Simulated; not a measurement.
Geometry relaxation of Mo₉S₁₆ (charge +1) (part 1 of 3)

The run: geometry relaxation of Mo₉S₁₆ (defect cell, 25 atoms in the cell, total charge +1). Method and program: DFT PBE+D3(BJ), scalar-relativistic, plane waves, PAW, spin-polarised.

The structure derives from a Materials Project entry. It belongs to a series of runs on one base structure; here: Mo interstitial, charge +1, atoms relaxed at the host's cell, started again with a moment of 1 μB. Figures and captions count atoms from 1; the log counts them from 0 in places.

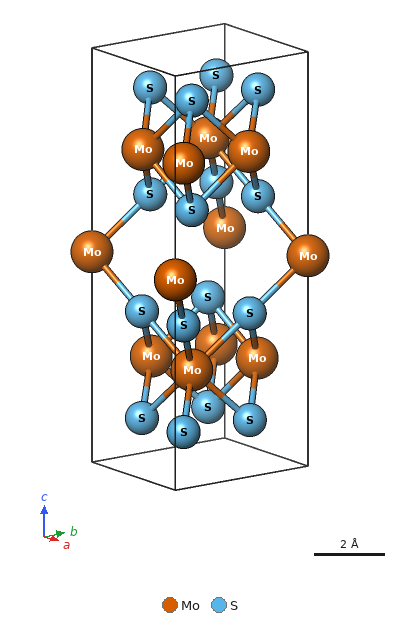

**Figure 1.** The starting structure (ball-and-stick view of the cell of the calculation, seen slightly off an axis). An atom can appear more than once, as a periodic image. Near neighbours in the periodic cell (some may lie outside the picture): Mo has 6 S at 2.38 to 2.41 Å; S has 4 Mo at 2.39 to 2.41 Å; S has 3 Mo at 2.38 to 2.41 Å.

### Input file
```yaml
crystal:
  lattice:
    - [3.1492851962, -5.4547219672, 0.0]
    - [-6.2985703922, -1.0e-10, 0.0]
    - [0.0, 0.0, -12.0938541965]
  atoms:
    - { symbol: Mo, position: [0.339828044, 0.169914022, 0.7678522702] }
    - { symbol: Mo, position: [0.830085978, 0.169914022, 0.7678522702] }
    - { symbol: Mo, position: [0.3333333333, 0.6666666667, 0.7669545582] }
    - { symbol: Mo, position: [0.830085978, 0.660171956, 0.7678522702] }
    - { symbol: Mo, position: [0.1699471864, 0.3398943728, 0.2475260867] }
    - { symbol: Mo, position: [0.6666666667, 0.3333333333, 0.2484600336] }
    - { symbol: Mo, position: [0.1699471864, 0.8300528136, 0.2475260867] }
    - { symbol: Mo, position: [0.6601056272, 0.8300528136, 0.2475260867] }
    - { symbol: S, position: [0.1671033135, 0.3342066271, 0.6384559333] }
    - { symbol: S, position: [0.6666666667, 0.3333333333, 0.6339896302] }
    - { symbol: S, position: [0.1671033135, 0.8328966865, 0.6384559333] }
    - { symbol: S, position: [0.6657933729, 0.8328966865, 0.6384559333] }
    - { symbol: S, position: [0.3336587938, 0.1668293969, 0.1193260952] }
    - { symbol: S, position: [0.8331706031, 0.1668293969, 0.1193260952] }
    - { symbol: S, position: [0.3333333333, 0.6666666667, 0.1170202711] }
    - { symbol: S, position: [0.8331706031, 0.6663412062, 0.1193260952] }
    - { symbol: S, position: [0.1668281022, 0.3336562043, 0.8960793375] }
    - { symbol: S, position: [0.6666666667, 0.3333333333, 0.8983048272] }
    - { symbol: S, position: [0.1668281022, 0.8331718978, 0.8960793375] }
    - { symbol: S, position: [0.6663437957, 0.8331718978, 0.8960793375] }
    - { symbol: S, position: [0.3341217807, 0.1670608903, 0.3769001436] }
    - { symbol: S, position: [0.8329391097, 0.1670608903, 0.3769001436] }
    - { symbol: S, position: [0.3333333333, 0.6666666667, 0.3814076128] }
    - { symbol: S, position: [0.8329391097, 0.6658782193, 0.3769001436] }
    - { symbol: Mo, position: [0.0, 0.0, 0.5077511603], spin: 1.0 }
  host:
    lattice:
      - [3.1492851961, 0.0, 0.0]
      - [-1.5746425981, 2.7273609836, 0.0]
      - [0.0, 0.0, 12.0938541965]
    atoms:
      - { symbol: Mo, position: [0.6666666667, 0.3333333333, 0.249781532] }
      - { symbol: Mo, position: [0.3333333333, 0.6666666667, 0.750218468] }
      - { symbol: S, position: [0.3333333333, 0.6666666667, 0.3792570582] }
      - { symbol: S, position: [0.6666666667, 0.3333333333, 0.8796933298] }
      - { symbol: S, position: [0.3333333333, 0.6666666667, 0.1203066702] }
      - { symbol: S, position: [0.6666666667, 0.3333333333, 0.6207429418] }
total_charge: 1
basis:
  ecutwfc: 420
  xc_grid: 2
kpoints:
  mp_grid: { grid: [3, 3, 2], shift: [0.0, 0.0, 0.5] }
hamiltonian:
  xc: pbe
  dispersion: d3bj
scf:
  occupations: { method: gaussian, width: 0.01 }
output:
  forces: true
  stress: false
  eigenvalues: true
  populations: true
  charged_corrections:
    defect_position: [0.0, 0.0, 0.69230769]
    epsilon: [[15.7257, 0.0, 0.0], [0.0, 15.7257, 0.0], [0.0, 0.0, 7.2029]]
  write_density: true
  write_potential: true
  elf: true
  volumetric_format: npy
magnetization:
  spin_polarized: true
relax:
  adjacent_minimum: "off"
  f_tol: 0.025
  max_steps: 45
```

Machine: 4 threads of Arm Neoverse V2, 24 GiB of memory available, shared host.

Run as:
```bash
dft run input.yaml --threads 4 --pin off --max-ram 10240MiB --backend cpu --events-out ev --progress --plain --runs-dir out
```

### The program's output
```
Engine: dft, aarch64-unknown-linux-gnu
Pseudopotentials: kind: paw
Pseudopotential: Mo, paw, valence charge 14, recommended cutoff 420 eV (normal), Mo.paw
Pseudopotential: S, paw, valence charge 6, recommended cutoff 420 eV (normal), S.paw
Functional definition: PBE
  parameter kappa = 0.804
  parameter beta = 0.06672455060314922
  exchange = pbe_x(kappa = kappa, mu = beta*pi^2/3)
  correlation = pbe_c(beta = beta)
Crystal: 25 atoms, lattice volume = 415.508 Å³
Basis set: ecut = 420 eV, 8153 PW (Γ), exchange–correlation on 90×90×162 points (8 copies of the dense FFT grid, shifted against one another)
Bands: 136, of which v1, the nominal top of the filled ones, is band 111 counted from 1 (110 counted from 0)
Symmetry: 6 space group operations
Space group: P3m1 (ITA 156), of the structure as read, at distance tolerance 7.5e-5 Å
Magnetic group: BNS 156.49 (UNI 1279), of the structure as read, at distance tolerance 7.5e-5 Å
k-points: 4 of 18 (time reversal used)
Non-local potential: Mo, projectors of the file, l = 0: 3, l = 1: 2, l = 2: 2, l = 3: 1
Non-local potential: S, projectors of the file, l = 0: 2, l = 1: 2, l = 2: 2
PAW form: soft (Blöchl's): semilocal exchange-correlation on the pseudo side does not see the compensation charge
PAW one-centre angular grid: Mo, 590 points (default); XC on 64 Gauss nodes
PAW one-centre angular grid: S, 110 points (default); XC on 64 Gauss nodes
Initial density: superposition of atomic densities (chi_scale 0.1, normalization cell)
Starting moments: Σ|m| = 1 μB on 1 of 25 sites
Initial wavefunctions: pseudopotential atomic-orbital guess
Functional: x = pbe(κ = 0.804, μ = 0.2195149727645171), c = pbe(β = 0.06672455060314922)
SCF iter   1: F=—  HF=-59086.712994 eV  |F-HF|=—  |Δ(HF+E_count)|=         —  Δρ=3.98e-2 (↑3.98e-2 ↓3.98e-2)  dr2=3.59e1  dr2_m=3.84e-2  M=1.291 μB ∫|m|=1.350 μB  β_m=0.30  ethr=3.10e-3  ⟨swp⟩=6.0  Hψ=4152  notcnv=0  defer=3
Mixer restart at iter 1: flushing history
preconditioner: auto → Kerker (q_TF=auto, 2.456 Å⁻¹)  [metal: Δε(μ)=0.009 eV  Ē_g=8.348 eV  σ=0.010 eV  W_gap=0.44  n_scr=110 (ndim 8)  ℏωp=22.2 eV  f_vac=0.001  D(μ)=35.13/eV (n_scr^D=410)]
spin=Collinear: Kerker preconditioning applied to the charge; magnetization (m = ρ↑ − ρ↓) channel mixes plain (no charge-response kernel on spin).
SCF iter   2: F=—  HF=-59080.658546 eV  |F-HF|=—  |Δ(HF+E_count)|=    6.05e0  Δρ=2.31e-2 (↑2.26e-2 ↓2.31e-2)  dr2=9.99e0  dr2_m=5.43e-2  M=1.517 μB ∫|m|=1.574 μB  β_m=0.45  ethr=3.10e-3  ⟨swp⟩=2.0  Hψ=1743  notcnv=0  defer=153
preconditioner: auto → Resta (q_TF=auto, 2.456 Å⁻¹)  ε∞=8.8  [insulator: Δε(μ)=0.040 eV  Ē_g=7.975 eV  σ=0.010 eV  W_gap=0.53  n_scr=110 (ndim 8)  ℏωp=22.2 eV  f_vac=0.001  D(μ)=50.56/eV (n_scr^D=726)  ε∞_Penn≈8.8]
spin=Collinear: Resta preconditioning applied to the charge; magnetization (m = ρ↑ − ρ↓) channel mixes plain (no charge-response kernel on spin).
SCF iter   3: F=—  HF=-59078.273396 eV  |F-HF|=—  |Δ(HF+E_count)|=    2.39e0  Δρ=8.76e-3 (↑8.76e-3 ↓8.35e-3)  dr2=1.60e0  dr2_m=2.54e-2  M=1.568 μB ∫|m|=1.704 μB  β_m=0.65  ethr=3.10e-3  ⟨swp⟩=2.0  Hψ=1635  notcnv=0  defer=153
SCF iter   4: F=—  HF=-59078.160129 eV  |F-HF|=—  |Δ(HF+E_count)|=   1.13e-1  Δρ=5.11e-3 (↑4.80e-3 ↓5.11e-3)  dr2=7.50e-1  dr2_m=1.20e-2  M=1.749 μB ∫|m|=1.958 μB  β_m=0.60  ethr=7.23e-4  ⟨swp⟩=2.8  Hψ=1668  notcnv=0  defer=150
SCF iter   5: F=—  HF=-59078.113242 eV  |F-HF|=—  |Δ(HF+E_count)|=   4.69e-2  Δρ=2.79e-3 (↑2.61e-3 ↓2.79e-3)  dr2=1.91e-1  dr2_m=7.18e-3  M=1.912 μB ∫|m|=2.066 μB  β_m=0.58  ethr=3.39e-4  ⟨swp⟩=2.9  Hψ=1462  notcnv=0  defer=150
SCF iter   6: F=—  HF=-59078.170238 eV  |F-HF|=—  |Δ(HF+E_count)|=         —  Δρ=3.52e-3 (↑3.24e-3 ↓3.52e-3)  dr2=2.30e-2  dr2_m=3.79e-2  M=2.333 μB ∫|m|=2.529 μB  β_m=0.58  ethr=8.65e-5  ⟨swp⟩=2.0  Hψ=1190  notcnv=0  defer=150
SCF iter   7: F=—  HF=-59078.176235 eV  |F-HF|=—  |Δ(HF+E_count)|=   6.00e-3  Δρ=1.85e-3 (↑1.73e-3 ↓1.85e-3)  dr2=1.07e-2  dr2_m=1.03e-2  M=2.333 μB ∫|m|=2.585 μB  β_m=0.79  ethr=1.04e-5  ⟨swp⟩=3.0  Hψ=1798  notcnv=0  defer=150
SCF iter   8: F=—  HF=-59078.180140 eV  |F-HF|=—  |Δ(HF+E_count)|=   3.91e-3  Δρ=3.27e-4 (↑2.84e-4 ↓3.27e-4)  dr2=7.55e-4  dr2_m=2.51e-4  M=2.341 μB ∫|m|=2.655 μB  β_m=0.88  ethr=4.83e-6  ⟨swp⟩=3.0  Hψ=2002  notcnv=0  defer=150
SCF iter   9: F=—  HF=-59078.180709 eV  |F-HF|=—  |Δ(HF+E_count)|=   5.69e-4  Δρ=1.77e-4 (↑1.77e-4 ↓1.74e-4)  dr2=2.78e-4  dr2_m=9.40e-5  M=2.378 μB ∫|m|=2.698 μB  β_m=0.84  ethr=3.41e-7  ⟨swp⟩=3.0  Hψ=2049  notcnv=0  defer=143
SCF iter  10: F=—  HF=-59078.181140 eV  |F-HF|=—  |Δ(HF+E_count)|=   4.30e-4  Δρ=5.62e-4 (↑5.35e-4 ↓5.62e-4)  dr2=3.86e-4  dr2_m=1.07e-3  M=2.505 μB ∫|m|=2.802 μB  β_m=0.92  ethr=1.26e-7  ⟨swp⟩=2.0  Hψ=1810  notcnv=0  defer=143  recentre
SCF iter  11: F=—  HF=-59078.181899 eV  |F-HF|=—  |Δ(HF+E_count)|=   7.59e-4  Δρ=9.82e-4 (↑9.17e-4 ↓9.82e-4)  dr2=9.06e-4  dr2_m=3.23e-3  M=2.631 μB ∫|m|=2.908 μB  β_m=0.26  ethr=1.26e-7  ⟨swp⟩=1.8  Hψ=1188  notcnv=0  defer=143
SCF iter  12: F=-59078.185118 eV  HF=-59078.184329 eV  |F-HF|=7.89e-4  |Δ(HF+E_count)|=   2.43e-3  Δρ=1.01e-3 (↑9.88e-4 ↓1.01e-3)  dr2=5.40e-4  dr2_m=3.61e-3  M=2.771 μB ∫|m|=3.038 μB  β_m=0.46  ethr=1.26e-7  ⟨swp⟩=2.4  Hψ=2019  notcnv=0  defer=143
SCF iter  13: F=-59078.185993 eV  HF=-59078.186051 eV  |F-HF|=5.86e-5  |Δ(HF+E_count)|=   1.72e-3  Δρ=1.84e-4 (↑1.69e-4 ↓1.84e-4)  dr2=1.82e-4  dr2_m=9.83e-5  M=2.778 μB ∫|m|=3.071 μB  β_m=0.63  ethr=1.26e-7  ⟨swp⟩=3.0  Hψ=2537  notcnv=0  defer=143
SCF iter  14: F=-59078.186080 eV  HF=-59078.186133 eV  |F-HF|=5.32e-5  |Δ(HF+E_count)|=   8.21e-5  Δρ=1.34e-4 (↑1.34e-4 ↓7.72e-5)  dr2=9.41e-5  dr2_m=3.64e-5  M=2.778 μB ∫|m|=3.073 μB  β_m=0.73  ethr=8.23e-8  ⟨swp⟩=2.0  Hψ=1677  notcnv=0  defer=143
SCF iter  15: F=-59078.185845 eV  HF=-59078.185757 eV  |F-HF|=8.83e-5  |Δ(HF+E_count)|=   3.77e-4  Δρ=5.33e-4 (↑4.79e-4 ↓5.33e-4)  dr2=2.60e-4  dr2_m=9.18e-4  M=2.778 μB ∫|m|=3.059 μB  β_m=0.77  ethr=4.26e-8  ⟨swp⟩=2.9  Hψ=2235  notcnv=0  defer=143  recentre
SCF iter  16: F=-59078.186050 eV  HF=-59078.186014 eV  |F-HF|=3.57e-5  |Δ(HF+E_count)|=   2.57e-4  Δρ=3.51e-4 (↑3.30e-4 ↓3.51e-4)  dr2=1.03e-4  dr2_m=4.14e-4  M=2.778 μB ∫|m|=3.065 μB  β_m=0.74  ethr=4.26e-8  ⟨swp⟩=2.0  Hψ=1973  notcnv=0  defer=143
SCF iter  17: F=-59078.186142 eV  HF=-59078.186138 eV  |F-HF|=3.27e-6  |Δ(HF+E_count)|=   1.24e-4  Δρ=1.83e-4 (↑1.67e-4 ↓1.83e-4)  dr2=3.45e-5  dr2_m=1.09e-4  M=2.778 μB ∫|m|=3.083 μB  β_m=0.85  ethr=4.26e-8  ⟨swp⟩=2.9  Hψ=2347  notcnv=0  defer=143
SCF iter  18: F=-59078.186174 eV  HF=-59078.186175 eV  |F-HF|=1.12e-6  |Δ(HF+E_count)|=   3.65e-5  Δρ=5.92e-5 (↑5.57e-5 ↓5.92e-5)  dr2=5.13e-6  dr2_m=1.17e-5  M=2.778 μB ∫|m|=3.079 μB  β_m=0.84  ethr=1.56e-8  ⟨swp⟩=2.0  Hψ=1972  notcnv=0  defer=143
SCF iter  19: F=-59078.186178 eV  HF=-59078.186178 eV  |F-HF|=4.84e-8  |Δ(HF+E_count)|=   3.53e-6  Δρ=1.98e-5 (↑1.74e-5 ↓1.98e-5)  dr2=5.09e-7  dr2_m=1.21e-6  M=2.778 μB ∫|m|=3.076 μB  β_m=0.87  ethr=2.32e-9  ⟨swp⟩=2.8  Hψ=2038  notcnv=0  defer=143
SCF iter  20: F=-59078.186179 eV  HF=-59078.186179 eV  |F-HF|=4.09e-8  |Δ(HF+E_count)|=   3.96e-7  Δρ=5.95e-6 (↑5.95e-6 ↓5.23e-6)  dr2=1.35e-7  dr2_m=1.07e-7  M=2.778 μB ∫|m|=3.077 μB  ethr=2.30e-10  ⟨swp⟩=14.1  Hψ=8687  notcnv=0
at 2 of the mixer's solves, the last at iteration 12, it left a direction of its history that read negative out of its fit and stepped the other way along it
SCF 1 converged in 20 iterations: F = -59078.186179 eV  dr2 = 1.35e-7
  greatest PAW one-centre occupation: 0.999 electrons in one spin orbital (limit 2), on the Mo atom at site 24 (counted from 0), in its partial waves of l = 0
relax step   1: F+E_penalty+E_count = -59078.18617877 eV  Δ(F+E_penalty+E_count) = +0.000e0 eV  max|allowed force component| = 6.674e-3 eV/Å  Δτ_max = 0.0000 Å  (20 SCF iters, dr2 threshold 1.56e-5 eV, accepted)
Initial density: handed on by an earlier stage of this run
Starting moments: Σ|m| = 1 μB on 1 of 25 sites; this step starts from the density that it was given
Initial wavefunctions: those handed on with the density
iter 1 solved again at ethr=5.02e-11 eV; its pass at ethr=3.10e-3 eV (dr2=1.11e-7 eV) is discarded
SCF iter   1: F=—  HF=-59078.186179 eV  |F-HF|=—  |Δ(HF+E_count)|=         —  Δρ=6.07e-6 (↑6.07e-6 ↓5.68e-6)  dr2=1.11e-7  dr2_m=1.20e-7  M=2.778 μB ∫|m|=3.077 μB  β_m=0.65  ethr=5.02e-11  ⟨swp⟩=1.0  Hψ=2576  notcnv=0
preconditioner: auto → Resta (q_TF=auto, 2.456 Å⁻¹)  ε∞=9.3  [insulator: Δε(μ)=0.052 eV  Ē_g=7.707 eV  σ=0.010 eV  W_gap=1.00  n_scr=110 (ndim 8)  ℏωp=22.2 eV  f_vac=0.010  D(μ)=0.04/eV (n_scr^D=0)  ε∞_Penn≈9.3]
spin=Collinear: Resta preconditioning applied to the charge; magnetization (m = ρ↑ − ρ↓) channel mixes plain (no charge-response kernel on spin).
SCF iter   2: F=—  HF=-59078.186179 eV  |F-HF|=—  |Δ(HF+E_count)|=   2.94e-8  Δρ=2.96e-6 (↑2.91e-6 ↓2.96e-6)  dr2=7.61e-8  dr2_m=2.68e-8  M=2.778 μB ∫|m|=3.077 μB  β_m=0.60  ethr=5.01e-11  ⟨swp⟩=2.0  Hψ=1796  notcnv=0
iter 3 did not close the SCF: its close was put off for a magnetic moment that had not settled (scf_convergence_deferred on its scf_iter line)
SCF iter   3: F=-59078.186179 eV  HF=-59078.186179 eV  |F-HF|=4.49e-8  |Δ(HF+E_count)|=   6.80e-9  Δρ=2.03e-6 (↑2.03e-6 ↓1.70e-6)  dr2=5.71e-8  dr2_m=9.01e-9  M=2.778 μB ∫|m|=3.077 μB  β_m=0.62  ethr=3.44e-11  ⟨swp⟩=5.8  Hψ=6578  notcnv=0
SCF iter   4: F=-59078.186179 eV  HF=-59078.186179 eV  |F-HF|=1.01e-8  |Δ(HF+E_count)|=   6.17e-9  Δρ=7.26e-7 (↑6.74e-7 ↓7.26e-7)  dr2=1.23e-8  dr2_m=1.04e-9  M=2.778 μB ∫|m|=3.077 μB  ethr=2.58e-11  ⟨swp⟩=6.0  Hψ=6045  notcnv=0
SCF 2 converged in 4 iterations: F = -59078.186179 eV  dr2 = 1.23e-8
relax step   2: F+E_penalty+E_count = -59078.18617890 eV  Δ(F+E_penalty+E_count) = -1.234e-7 eV  max|allowed force component| = 6.656e-3 eV/Å  Δτ_max = 0.0000 Å  (4 SCF iters, accepted)
```

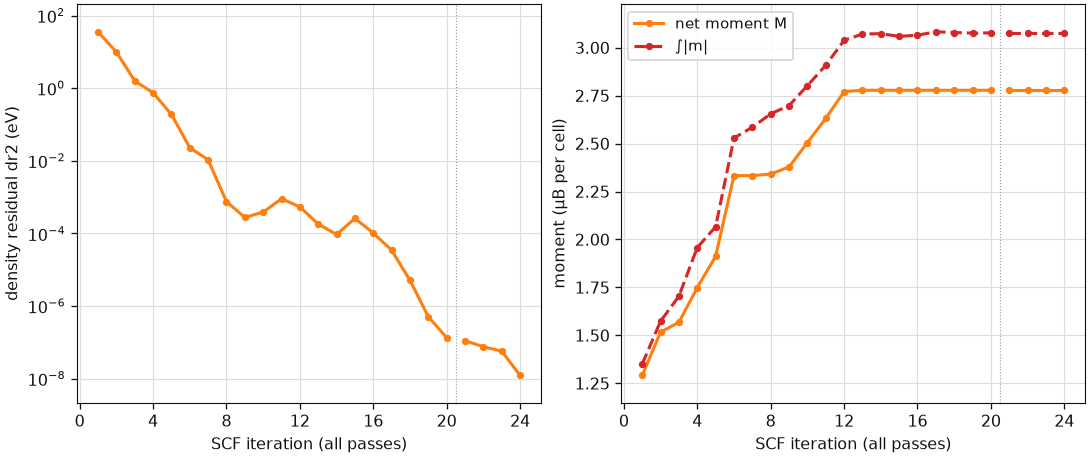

**Figure 2.** Convergence of the self-consistent field: density residual dr2 and magnetic moment against the SCF iteration. The dotted lines part the SCF passes of the relaxation: geometry steps, rejected trials and re-solves on a re-selected basis. The passes take 20 and 4 iterations. The net moment goes from 1.3 to 2.8 μB per cell.

Timing: the PBE+D3(BJ) relaxation behind this (25 atoms in its input) took 53 s on 4 threads of Arm Neoverse V2. The machine was shared with other jobs. The program was a development build.
